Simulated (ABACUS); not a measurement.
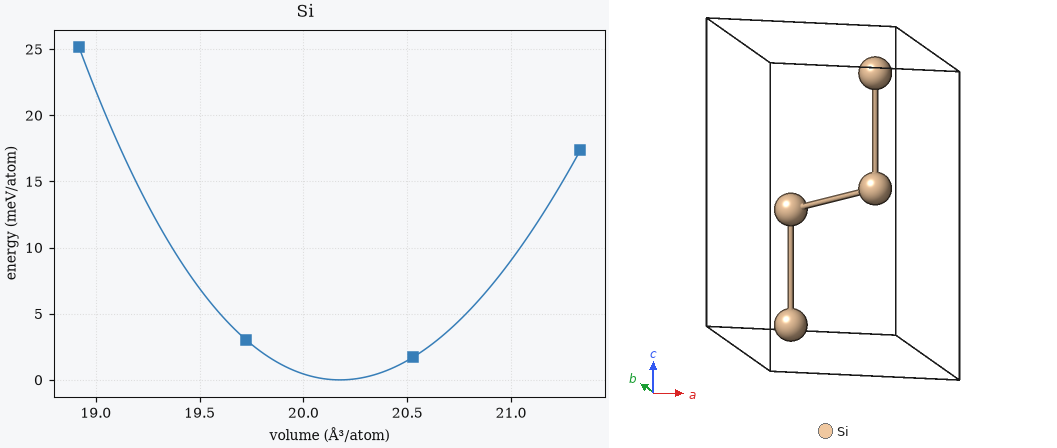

Plotted: energy against volume for Si, space group P6_3/mmc (No. 194). The conventional cell is drawn beside the plot.

The given structure:
```
Si
1.0
     3.83132    0.00000    0.00000
    -1.91566    3.31802    0.00000
     0.00000    0.00000    6.33262
Si
4
Direct
  0.66667 0.33333 0.93699
  0.33333 0.66667 0.43699
  0.66667 0.33333 0.56301
  0.33333 0.66667 0.06301
```

Method: DFT in plane waves or numerical atomic orbitals with pseudopotentials, no spin polarisation; energies at scaled volumes of the given cell, shape and fractions fixed, counted from the fit's minimum, third-order Birch-Murnaghan fit (ABACUS 3.10.1). Level: PBEsol.

- k mesh: 6×6×3
- occupations: Fermi–Dirac
- smearing width: 0.05 eV
- potentials: PseudoDojo NC SR 0.4.1 PBE standard
- wave cutoff: 489.8 eV
- density cutoff: 1959 eV
- program settings: basis pw

From this curve and the settings, what does the calculation give for the pressure at the same points?

The pressure falls from 6.76 GPa at volume 18.92 Å³/atom to −4.60 GPa at 21.33 Å³/atom, and changes sign near 20.19 Å³/atom.

```csv
volume (Å³/atom),pressure (GPa)
18.92,6.76
19.72,2.17
20.53,-1.56
21.33,-4.60
```

Caveats: shape and atomic fractions are frozen while scaling, which makes layered, chain and framework solids too stiff.

Cost: 5 timed runs behind this (PBEsol equation of state; inputs of 4 atoms) took 1.4 to 6.2 s of wall time each (median 1.5 s), on 4 MPI ranks of Intel Xeon 6975P-C (Granite Rapids). Launch command: `OMP_NUM_THREADS=1 mpirun -np 4 abacus > log`. The hosts were shared, so the times are rough.
